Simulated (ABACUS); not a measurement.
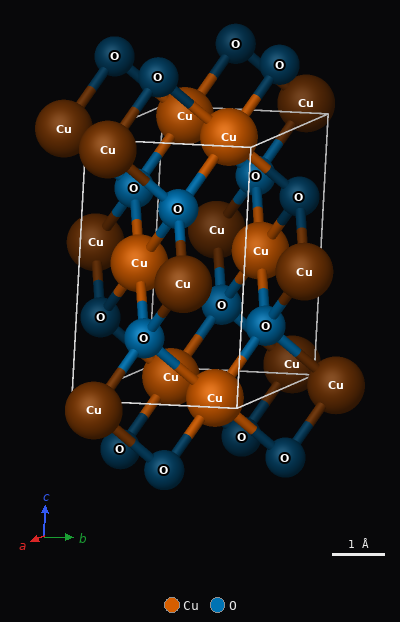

Fig. 1: The structure as given in the input (ball-and-stick view of the cell 2 times as large as that of the calculation, set on its symmetry axes, seen slightly off an axis; neighbours outside the cell are drawn fainter).

## Run report: CuO, single-point calculation at one volume of an equation of state (part 1 of 2)

System: CuO (C2/c, 4 atoms in the cell).
Method: Kohn-Sham DFT of a periodic cell, TPSS, SG15 ONCV 1.2 PBE, no spin polarisation (ABACUS 3.10.1).

The structure derives from an entry of the Crystallography Open Database. It belongs to a series of runs on one base structure; here: volume scaled by 0.98.

## Input file
```python
"""ABACUS run from a structure file: ASE reads it, the script writes STRU, KPT and INPUT."""
import re
import subprocess
from ase.io import read
from ase.units import Bohr

atoms = read("CuO.cif")
atoms = atoms[(-atoms.numbers).argsort(kind="stable")]  # ABACUS lists atoms element by element
pseudo = {'Cu': 'Cu_ONCV_PBE-1.2.upf', 'O': 'O_ONCV_PBE-1.2.upf'}
orbital = {}
magmoms = None
kmesh = [6, 6, 3]
params = {
    'suffix': 'CuO',
    'calculation': 'scf',
    'basis_type': 'pw',
    'pseudo_dir': './',
    'symmetry': 1,
    'dft_functional': 'MGGA_X_TPSS+MGGA_C_TPSS',
    'ecutwfc': 106,
    'pseudo_rcut': 10,
    'nspin': 1,
    'nbands': 30,
    'ks_solver': 'dav',
    'smearing_method': 'fd',
    'smearing_sigma': 0.00367493,
    'scf_thr': 1e-08,
    'scf_nmax': 100,
    'mixing_type': 'broyden',
    'mixing_beta': 0.7,
    'cal_force': 1,
    'cal_stress': 1,
    'mixing_tau': 1,
    'kpar': 4,
}

symbols = atoms.get_chemical_symbols()
elements = list(dict.fromkeys(symbols))
lines = ["ATOMIC_SPECIES"] + [f"{e} {atoms.get_masses()[symbols.index(e)]:.4f} {pseudo[e]}" for e in elements]
if orbital:
    lines += ["", "NUMERICAL_ORBITAL"] + [orbital[e] for e in elements]
lines += ["", "LATTICE_CONSTANT", f"{1 / Bohr:.10f}", "", "LATTICE_VECTORS"]
lines += [" ".join(f"{x:.10f}" for x in v) for v in atoms.cell]
lines += ["", "ATOMIC_POSITIONS", "Direct"]
for e in elements:
    lines += ["", e, "0.0", str(symbols.count(e))]
    for i, p in enumerate(atoms.get_scaled_positions(wrap=False)):
        if symbols[i] == e:
            mag = "" if magmoms is None else " mag " + " ".join(str(x) for x in (magmoms[i] if isinstance(magmoms[i], list) else [magmoms[i]]))
            lines.append(" ".join(f"{x:.10f}" for x in p) + " 1 1 1" + mag)
open("STRU", "w").write("\n".join(lines) + "\n")
open("KPT", "w").write("K_POINTS\n0\nGamma\n%d %d %d 0 0 0\n" % tuple(kmesh))
open("INPUT", "w").write("INPUT_PARAMETERS\n" + "".join(f"{k:<20s}{v}\n" for k, v in params.items()))

done = subprocess.run(['mpirun', '-np', '4', 'abacus'])
if done.returncode:
    raise SystemExit(done.returncode)
log = open("OUT.CuO/running_scf.log").read()
print("final energy (eV):", re.findall(r"FINAL_ETOT_IS (\S+)", log))
```

## File CuO.cif
```
data_CuO
_cell_length_a 2.88101737
_cell_length_b 2.88101737
_cell_length_c 5.09437749
_cell_angle_alpha 97.69011930
_cell_angle_beta 97.69011930
_cell_angle_gamma 72.31471463
_space_group_name_H-M_alt 'P1'
_space_group_name_Hall 'P 1'
_space_group_IT_number 1
loop_
_space_group_symop_operation_xyz
'x,y,z'
loop_
_atom_site_label
_atom_site_type_symbol
_atom_site_symmetry_multiplicity
_atom_site_Wyckoff_symbol
_atom_site_fract_x
_atom_site_fract_y
_atom_site_fract_z
_atom_site_occupancy
Cu1 Cu 1 a 0.5000000000 0.0000000000 0.5000000000 1
Cu2 Cu 1 a 0.0000000000 0.5000000000 0.0000000000 1
O1 O 1 a 0.4184000000 0.5816000000 0.7500000000 1
O2 O 1 a 0.5816000000 0.4184000000 0.2500000000 1
```

## File INPUT
```
INPUT_PARAMETERS
suffix              CuO
calculation         scf
basis_type          pw
pseudo_dir          ./
symmetry            1
dft_functional      MGGA_X_TPSS+MGGA_C_TPSS
ecutwfc             106
pseudo_rcut         10
nspin               1
nbands              30
ks_solver           dav
smearing_method     fd
smearing_sigma      0.00367493
scf_thr             1e-08
scf_nmax            100
mixing_type         broyden
mixing_beta         0.7
cal_force           1
cal_stress          1
mixing_tau          1
kpar                4
```

## File STRU
```
ATOMIC_SPECIES
Cu 63.5460 Cu_ONCV_PBE-1.2.upf
O 15.9990 O_ONCV_PBE-1.2.upf

LATTICE_CONSTANT
1.8897261258

LATTICE_VECTORS
2.8810173700 0.0000000000 0.0000000000
0.8752196272 2.7448591385 0.0000000000
-0.6817055891 -0.4981543544 5.0239229432

ATOMIC_POSITIONS
Direct

Cu
0.0
2
0.5000000000 0.0000000000 0.5000000000 1 1 1
0.0000000000 0.5000000000 0.0000000000 1 1 1

O
0.0
2
0.4184000000 0.5816000000 0.7500000000 1 1 1
0.5816000000 0.4184000000 0.2500000000 1 1 1
```

## File KPT
```
K_POINTS
0
Gamma
6 6 3 0 0 0
```

Launch command:
```bash
OMP_NUM_THREADS=1 python run_abacus.py > log
```

## The program's output
```
ABACUS v3.10.1

               Atomic-orbital Based Ab-initio Computation at UStc

 ------------------------------------------------------------------------------------

 READING GENERAL INFORMATION
                           global_out_dir = OUT.CuO/
                           global_in_card = INPUT
                               pseudo_dir = ./
                              orbital_dir =
                                    DSIZE = 4
                                    GSIZE = 1

 READING UNITCELL INFORMATION
                                    ntype = 2
                  lattice constant (Bohr) = 1.88973
              lattice constant (Angstrom) = 1

 READING ATOM TYPE 1
                               atom label = Cu
                      L=0, number of zeta = 1
                      L=1, number of zeta = 1
                      L=2, number of zeta = 1
             number of atom for this type = 2

 READING ATOM TYPE 2
                               atom label = O
                      L=0, number of zeta = 1
                      L=1, number of zeta = 1
                      L=2, number of zeta = 1
             number of atom for this type = 2

                        TOTAL ATOM NUMBER = 4
DIRECT COORDINATES
    atom                   x                   y                   z     mag                  vx                  vy                  vz
taud_Cu1            0.5000000000        0.0000000000        0.5000000000  0.0000        0.0000000000        0.0000000000        0.0000000000
taud_Cu2            0.0000000000        0.5000000000        0.0000000000  0.0000        0.0000000000        0.0000000000        0.0000000000
taud_O1            0.4184000000        0.5816000000        0.7500000000  0.0000        0.0000000000        0.0000000000        0.0000000000
taud_O2            0.5816000000        0.4184000000        0.2500000000  0.0000        0.0000000000        0.0000000000        0.0000000000

                          Volume (Bohr^3) = 268.105
                             Volume (A^3) = 39.7291

 Lattice vectors: (Cartesian coordinate: in unit of a_0)
             +2.88102                  +0                  +0
             +0.87522            +2.74486                  +0
            -0.681706           -0.498154            +5.02392
 Reciprocal vectors: (Cartesian coordinate: in unit of 2 pi/a_0)
              +0.3471           -0.110675          +0.0361244
                   -0           +0.364317          +0.0361244
                   +0                  -0           +0.199048
 The esolver type has been set to : ksdft_pw

                PAO radial cut off (Bohr) = 10

 Read in pseudopotential file is Cu_ONCV_PBE-1.2.upf
                     pseudopotential type = NC
          exchange-correlation functional = PBE
                 nonlocal core correction = 0
                        valence electrons = 19
                                     lmax = 2
                           number of zeta = 0
                     number of projectors = 6
                           L of projector = 0
                           L of projector = 0
                           L of projector = 1
                           L of projector = 1
                           L of projector = 2
                           L of projector = 2
 XC functional updated to : MGGA_X_TPSS+MGGA_C_TPSS
          exchange-correlation functional = MGGA_X_TPSS+MGGA_C_TPSS
                PAO radial cut off (Bohr) = 10

 Read in pseudopotential file is O_ONCV_PBE-1.2.upf
                     pseudopotential type = NC
          exchange-correlation functional = PBE
                 nonlocal core correction = 0
                        valence electrons = 6
                                     lmax = 1
                           number of zeta = 0
                     number of projectors = 4
                           L of projector = 0
                           L of projector = 0
                           L of projector = 1
                           L of projector = 1
 XC functional updated to : MGGA_X_TPSS+MGGA_C_TPSS
          exchange-correlation functional = MGGA_X_TPSS+MGGA_C_TPSS
     initial pseudo atomic orbital number = 0

 SETUP THE ELECTRONS NUMBER
            electron number of element Cu = 19
      total electron number of element Cu = 38
             electron number of element O = 6
       total electron number of element O = 12
            AUTOSET number of electrons:  = 50
                           occupied bands = 25
                                   NBANDS = 30
                                   NLOCAL = 36

%%%%%%%%%%%%%%%%%%%%%%%%%%%%%%%%%%%%%%%%%%%%%%%%%%%%%%%%%%%%%%%%%%%%%%%%%%%%%%%%%%%%%%%%%%%%%%%%%%%%%%%%%%
 Warning: the number of valence electrons in pseudopotential > 11 for Cu: [Ar] 3d10 4s1
 Pseudopotentials with additional electrons can yield (more) accurate outcomes, but may be less efficient.
 If you're confident that your chosen pseudopotential is appropriate, you can safely ignore this warning.
%%%%%%%%%%%%%%%%%%%%%%%%%%%%%%%%%%%%%%%%%%%%%%%%%%%%%%%%%%%%%%%%%%%%%%%%%%%%%%%%%%%%%%%%%%%%%%%%%%%%%%%%%%

 SETUP THE PLANE WAVE BASIS
 energy cutoff for charge/potential (unit:Ry) = 424
            fft grid for charge/potential = [ 36, 36, 64 ]
                        fft grid division = [ 1, 1, 1 ]
        big fft grid for charge/potential = [ 36, 36, 64 ]
                                     nbxx = 82944
                                     nrxx = 82944

 SETUP PLANE WAVES FOR CHARGE/POTENTIAL
                    number of plane waves = 39515
                         number of sticks = 945

 PARALLEL PW FOR CHARGE/POTENTIAL
     PROC   COLUMNS(POT)             PW
        1            945          39515
 --------------- sum -------------------
        1            945          39515
                            number of |g| = 10238
                                  max |g| = 38.3524
                                  min |g| = 0

----------- Double Check Mixing Parameters Begin ------------
mixing_type: broyden
mixing_beta: 0.7
mixing_gg0: 1
mixing_gg0_min: 0.1
mixing_ndim: 8
----------- Double Check Mixing Parameters End ------------

 LATTICE VECTORS: (CARTESIAN COORDINATE: IN UNIT OF A0)
             +2.88102                  +0                  +0
             +0.87522            +2.74486                  +0
            -0.681706           -0.498154            +5.02392
                       right hand lattice = 1
                                   NORM_A = 2.88102
                                   NORM_B = 2.88102
                                   NORM_C = 5.09438
                           ALPHA (DEGREE) = 97.6901
                           BETA  (DEGREE) = 97.6901
                           GAMMA (DEGREE) = 72.3147

 The lattice vectors have been changed (STRU_SIMPLE.cif)

(for optimal symmetric configuration:)
                             BRAVAIS TYPE = 13
                     BRAVAIS LATTICE NAME = 13. Monoclinic A (base-center)
                                    ibrav = 13
                                    IBRAV = 13
                                  BRAVAIS = BASE CENTERED MONOLINIC CELL
                       LATTICE CONSTANT A = 4.65226
                                B/A RATIO = 0.730747
                                C/A RATIO = 2.11498
                                COS(BETA) = -0.859825
Original cell was already a primitive cell.
                        ROTATION MATRICES = 4
              PURE POINT GROUP OPERATIONS = 2
                   SPACE GROUP OPERATIONS = 4
                                       C2 = 0
                                       C3 = 0
                                       C4 = 0
                                       C6 = 0
                                       S1 = 0
                                       S3 = 0
                                       S4 = 0
                                       S6 = 0
                              POINT GROUP = S_2
                                       C2 = 1
                                       C3 = 0
                                       C4 = 0
                                       C6 = 0
                                       S1 = 1
                                       S3 = 0
                                       S4 = 0
                                       S6 = 0
               POINT GROUP IN SPACE GROUP = C_2h

 SETUP K-POINTS
                                    nspin = 1
                   Input type of k points = Monkhorst-Pack(Gamma)
                                   nkstot = 108
                       right hand lattice = 1
(for reciprocal lattice: )
                             BRAVAIS TYPE = 13
                     BRAVAIS LATTICE NAME = 13. Monoclinic A (base-center)
                                    ibrav = 13
                       right hand lattice = 1
(for k-lattice: )
                             BRAVAIS TYPE = 13
                     BRAVAIS LATTICE NAME = 13. Monoclinic A (base-center)
                                    ibrav = 13
                       right hand lattice = 1
                        ROTATION MATRICES = 4
                               nkstot_ibz = 34
K-POINTS REDUCTION ACCORDING TO SYMMETRY
     IBZ    DIRECT_X    DIRECT_Y    DIRECT_Z  WEIGHT  ibz2bz
       1  0.00000000  0.00000000  0.00000000  0.0093       0
       2  0.16666667  0.00000000  0.00000000  0.0370       1
       3  0.33333333  0.00000000  0.00000000  0.0370       2
       4  0.50000000  0.00000000  0.00000000  0.0185       3
       5  0.16666667  0.16666667  0.00000000  0.0185       7
       6  0.33333333  0.16666667  0.00000000  0.0370       8
       7  0.50000000  0.16666667  0.00000000  0.0370       9
       8 -0.16666667  0.33333333  0.00000000  0.0370      10
       9 -0.16666667  0.16666667  0.00000000  0.0185      11
      10  0.33333333  0.33333333  0.00000000  0.0185      14
      11  0.50000000  0.33333333  0.00000000  0.0370      15
      12 -0.33333333  0.33333333  0.00000000  0.0185      16
      13  0.50000000  0.50000000  0.00000000  0.0093      21
      14  0.00000000  0.00000000  0.33333333  0.0185      36
      15  0.16666667  0.00000000  0.33333333  0.0370      37
      16  0.33333333  0.00000000  0.33333333  0.0370      38
      17  0.50000000  0.00000000  0.33333333  0.0370      39
      18 -0.33333333  0.00000000  0.33333333  0.0370      40
      19 -0.16666667  0.00000000  0.33333333  0.0370      41
      20  0.16666667  0.16666667  0.33333333  0.0185      43
      21  0.33333333  0.16666667  0.33333333  0.0370      44
      22  0.50000000  0.16666667  0.33333333  0.0370      45
      23 -0.33333333  0.16666667  0.33333333  0.0370      46
      24 -0.16666667  0.16666667  0.33333333  0.0370      47
      25  0.33333333  0.33333333  0.33333333  0.0185      50
      26  0.50000000  0.33333333  0.33333333  0.0370      51
      27 -0.33333333  0.33333333  0.33333333  0.0370      52
      28 -0.16666667  0.33333333  0.33333333  0.0370      53
      29  0.50000000  0.50000000  0.33333333  0.0185      57
      30  0.50000000  0.33333333 -0.33333333  0.0370      58
[... 4 further k points ...]

                               nkstot now = 34
[... K-POINTS DIRECT COORDINATES: 34 rows ...]

           k-point number in this process = 9
       minimum distributed K point number = 8
[... stars of the k points ...]

[... K-POINTS CARTESIAN COORDINATES: 9 rows ...]

[... K-POINTS DIRECT COORDINATES: 9 rows ...]

 SETUP PLANE WAVES FOR WAVE FUNCTIONS
     energy cutoff for wavefunc (unit:Ry) = 106
              fft grid for wave functions = [ 36, 36, 64 ]
                    number of plane waves = 5871
                         number of sticks = 269

 PARALLEL PW FOR WAVE FUNCTIONS
     PROC   COLUMNS(POT)             PW
        1            269           5871
 --------------- sum -------------------
        1            269           5871
```
